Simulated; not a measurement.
# The substitutional impurity Fe_C in C (Fd-3m) at charge 0, part 2 of 2

Aim: the structure, spin and electronic states of Fe_C in C (Fd-3m) with charge 0. The model is a cell of 128 host atoms with 1 C taken out and 1 Fe put in.

Plane-wave PAW DFT, PBEsol; relaxation and single points of a defect supercell.

So far: The starting structure; Relaxing the atoms, PBEsol.

**3. Single point on the relaxed structure**

Level of this step: plane-wave PAW DFT, PBEsol; single point of a neutral defect supercell on the structure relaxed with PBEsol; PAW set soft_1.

The relaxed structure is kept and the sampling changed to a 2×2×2 shifted mesh. This run also reports how far each state near the gap is spread.

The sampling is now a 2×2×2 shifted mesh.

Contents of q0.point/input.yaml:

```yaml
crystal:
  checkpoint: "../q0.relax.run"
  host: checkpoint
basis:
  ecutwfc: 420
  xc_grid: 2
hamiltonian:
  xc: pbesol
  pseudopotentials: { kind: paw, paw: { folder: soft_1 }, xc_functional: pbe }
kpoints:
  mp_grid: { grid: [2, 2, 2], shift: [0.5, 0.5, 0.5] }
scf:
  occupations: { method: fermi_dirac, width: 0.01 }
  max_iter: 80
output:
  forces: true
  eigenvalues: true
  charged_corrections:
    epsilon: 5.87
    static_epsilon: 5.87
    defect_position: [0.5, 0.5, 0.5]
  eigenstates: { localisation: true }
  populations: true
  band_densities: [{ bands: [v1, v1] }, { bands: [c1, c1] }]
  write_density: true
  write_potential: true
  volumetric_format: npy
checkpoint:
  read: "../q0.relax.run"
  write: "../q0.point.run"
  compress: false
  write_wavefunctions: false
  write_every: 100000
```

On the command line:

```bash
$ dft run input.yaml --threads 4 --pin off --max-ram 7536MiB --backend cpu --events-out ev --progress --plain --runs-dir out
```

Numbers of over 12 decimals in the logs are rounded to 6 here.

What it wrote:

```text
[...]
crystal.checkpoint: the structure is that of <dir>, a `relax` run, at its step 6: its result, under pbesol at a charge of 0 e; 128 atoms read, 0 with a starting moment; crystal.structure_sha256 for this input is
[...]
Crystal: 128 atoms, lattice volume = 718.100 Å³
Basis set: ecut = 420 eV, 14163 PW (Γ), exchange–correlation on 144×144×144 points (8 copies of the dense FFT grid, shifted against one another)
Bands: 390, of which v1, the nominal top of the filled ones, is band 262 counted from 1 (261 counted from 0)
Symmetry: 1 space group operations
[...]
k-points: 4 of 8 (time reversal used)
[...]
Stability of the state it starts from, as read at its close in the unpolarized treatment: not read negative (Ritz values of 1 − χ₀K, real part plus size of imaginary part, from 1.1 to 1.7, by its mixing steps under no symmetry)
[...]
iter 1 solved again at ethr=5.50e-6 eV; its pass at ethr=3.10e-3 eV (dr2=2.88e-2 eV) is discarded
[...]
SCF iter   6: F=-35769.610225 eV  HF=-35769.610225 eV  |F-HF|=5.00e-9  |Δ(HF+E_count)|=   7.25e-8  Δρ=1.45e-6  dr2=1.36e-8  ethr=1.91e-11  ⟨swp⟩=14.0  Hψ=10266  notcnv=0
SCF 1 converged in 6 iterations: F = -35769.610225 eV  dr2 = 1.36e-8
[...]
SCF converged after 6 iterations
Free energy (F): -35769.610225 eV
[...]
Internal energy: -35769.610225 eV  (E = F + TS)
E sigma→0 (E₀):  -35769.610225 eV
Fermi energy:    15.528090 eV
[...]
--- Forces (eV/Å), atoms counted from 1 ---
  atom   1  C      0.03360322     0.03212832     0.03278192
  atom   2  C     -0.03178852    -0.03186073    -0.03217607
  [... 51 atoms left out ...]
  atom  54  C     -0.12976132     0.04047162     0.03825894
  atom  55  C      0.11755215    -0.11347349    -0.03991200
  [... 5 atoms left out ...]
  atom  61  C      0.11627265    -0.04323544    -0.11307868
  [... 16 atoms left out ...]
  atom  78  C      0.04208077    -0.11683345     0.04370777
  atom  79  C     -0.11918607     0.11606650    -0.04269679
  [... 4 atoms left out ...]
  atom  84  C      0.03683369     0.04082415    -0.12345002
  atom  85  Fe     0.10421423     0.11567566     0.11019804
  atom  86  C     -0.07394377    -0.08891677    -0.08118373
  atom  87  C      0.04482605     0.04603535    -0.00917571
  [... 5 atoms left out ...]
  atom  93  C      0.04522085    -0.00312411     0.04704791
  [... 35 atoms left out ...]
  max |Σ_I F_I| component: 2.05e-6 eV/Å
--- Band table (eV) ---
[...]
[... further k-points left out ...]
--- Löwdin populations: 128 sites ---
  site symbol       q [e]
     0      C      3.9872
     1      C      3.9871
  [... 51 atoms left out ...]
    53      C      4.1104
    54      C      3.9979
  [... 5 atoms left out ...]
    60      C      3.9979
  [... 16 atoms left out ...]
    77      C      4.1105
    78      C      3.9979
  [... 4 atoms left out ...]
    83      C      4.1105
    84     Fe     15.3862
    85      C      4.1128
    86      C      3.9972
  [... 5 atoms left out ...]
    92      C      3.9973
  [... 35 atoms left out ...]
  spilling = 0.003283 (of n_electrons = 524.000000)
--- Band densities, each state counted as filled ---
  window                                       electrons  max residual (eV)  cut levels
  bands: [v1, v1]                               2.000000             1.3e-9           1
  bands: [c1, c1]                               2.000000             1.4e-4           0
```

The job ended after 1.8 min (4 threads of Intel Xeon Platinum 8259CL at 2.50GHz (Skylake/Cascade Lake), shared host; peak memory 5 GiB; 6.6 min of CPU time).

Reading the cycles: dr2 is the Hartree energy of the density residual (eV), the measure of convergence; HF is the Harris–Foulkes estimate of the energy, which meets the free energy F at convergence.

Under PBEsol at a 2×2×2 shifted mesh the largest force component on this structure is 0.13 eV/Å, so it isn't at rest in these settings.

States next to the filling edge at the first k-point, on the run's own zero (eigenstates.tsv). The participation number counts the atoms that a state is spread over, of 128; bands count from 0.

```tsv
spin	band	energy (eV)	occupation	participation	largest share on	share
both	256	12.504	2.00	58.6	Fe85	0.10
both	257	12.947	2.00	105.0	Fe85	0.05
both	258	13.389	2.00	115.8	Fe85	0.03
both	259	13.389	2.00	115.8	Fe85	0.03
both	260	14.296	2.00	1.8	Fe85	0.75
both	261	14.296	2.00	1.8	Fe85	0.75
both	262	16.840	0.00	5.5	Fe85	0.39
both	263	17.027	0.00	5.9	Fe85	0.37
both	264	17.028	0.00	5.9	Fe85	0.37
both	265	18.272	0.00	119.7	C103	0.01
both	266	18.272	0.00	119.6	C31	0.01
```

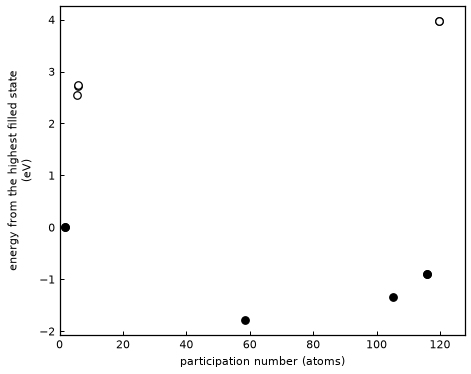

States next to the filling edge at the first k-point: energy against spread. Filled marks are occupied, open marks empty.

Under PBEsol at the first k-point of a 2×2×2 shifted mesh, the highest filled state is spread over 2 of 128 atoms, and the lowest empty one, 2.54 eV above it, is spread over 5 of 128 atoms.

Löwdin populations of the atoms near the centre, and their excess over far atoms of the same element, which can also hold differences between inequivalent host sites (the log counts sites from 0):

```tsv
atom	distance from the centre (Å)	electrons	excess
Fe85	0.01	15.386	-
C86	1.72	4.113	0.126
C54	1.73	4.110	0.123
C78	1.73	4.111	0.123
C84	1.73	4.110	0.123
C55	2.54	3.998	0.011
C87	2.54	3.997	0.010
C79	2.54	3.998	0.011
```

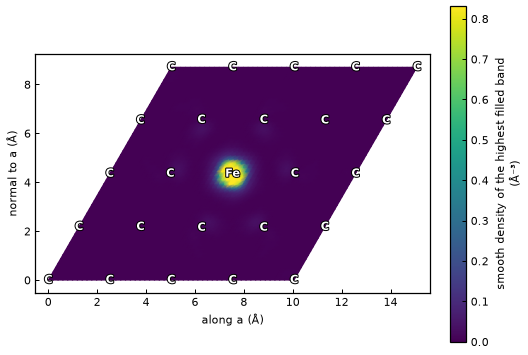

Smooth density of the highest filled band in the ac plane at fractional y = 0.500, through the centre, with atoms of C and Fe within 0.45 Å of it.

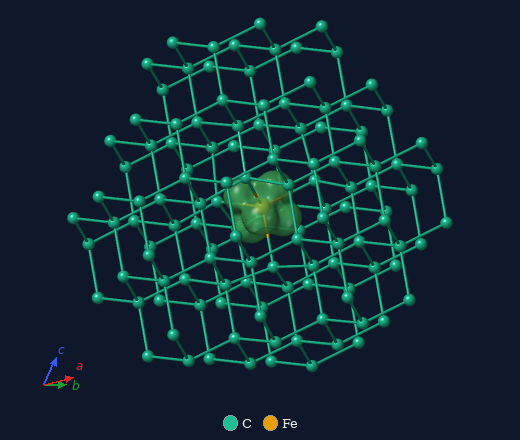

Surface of smooth density of the highest filled band = 0.072 Å⁻³, which holds about 70 % of the integral of its size. Atoms within 5.5 Å of the centre are drawn.

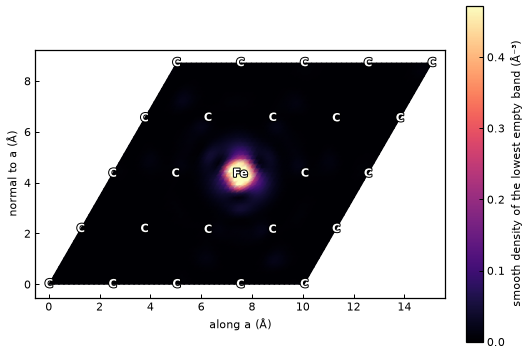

Smooth density of the lowest empty band in the ac plane at fractional y = 0.500, through the centre, with atoms of C and Fe within 0.45 Å of it.

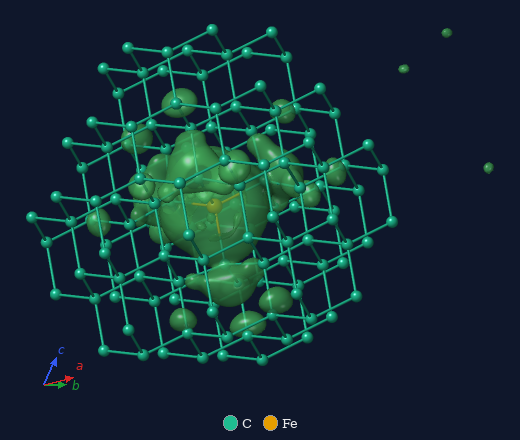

Surface of smooth density of the lowest empty band = 0.012 Å⁻³, which holds about 70 % of the integral of its size. Atoms within 5.5 Å of the centre are drawn.

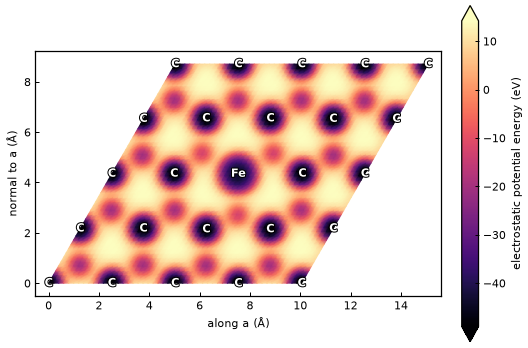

Electrostatic potential energy in the ac plane at fractional y = 0.500, through the centre, with atoms of C and Fe within 0.45 Å of it. With pseudopotentials it is smooth inside the atoms' cores, unlike the true potential.

**4. Summary of results**

| Item | Value |
| --- | --- |
| charge | 0 |
| total moment | none, the run has no spin polarisation |
| energy gained in the first finished relaxation of this state as set up | 12.62 eV, from the randomly displaced start |
| largest displacement from the ideal sites | 0.19 Å |
| neighbours of Fe85 | C 1.73, C 1.73, C 1.73, C 1.73, C 2.54, C 2.54, C 2.54, C 2.54, C 2.54, C 2.54, C 2.54, C 2.54, C 2.54, C 2.55 Å |
| move of Fe85 off its site | 0.01 Å |
| highest filled state at the first k-point | spread over 2 of 128 atoms |
| lowest empty state at the first k-point | 2.54 eV above it, spread over 5 of 128 atoms |

At charge 0 the cell relaxes by 12.62 eV from its start (a figure that depends in part on that start) in its first finished relaxation; after the last one (PBEsol) atoms stand up to 0.19 Å from the ideal sites; at the first k-point the highest filled state is spread over 2 of 128 atoms and the lowest empty one lies 2.54 eV above it. place-levels (PBEsol) holds charge 0 at 0 μB (lowest) and 2 μB (1.94 eV over the lowest), and puts (+1/0) at 0.00 eV (with band filling) and (0/−1) at 3.56 eV above the valence top, with a gap of 4.02 eV. The energy fell by 12.624 eV from the randomly displaced start; against the sites as typed, C54 ends farthest off, by 0.19 Å, once the mean shift is taken out. Limits: PBEsol makes the gap too small and tends to spread out bound carriers; force components of up to 0.13 eV/Å remain in a run at the final settings.

[Logs are printed without paths, hosts, clocks, repeated set-up lines and the standing remarks that a program may print on its own settings, such as how far it seeks lower states.]

[Hosts, paths, dates, database ids (printed as entryN), source tags and the programs' standing remarks are cut or masked in the printed files.]

[A defect's name tells the site on which it was built; relaxed atoms can leave that site.]

[For some hosts the program warned that the k-mesh of the response run may be too coarse for force constants and the static dielectric constant; such warnings are not shown here.]
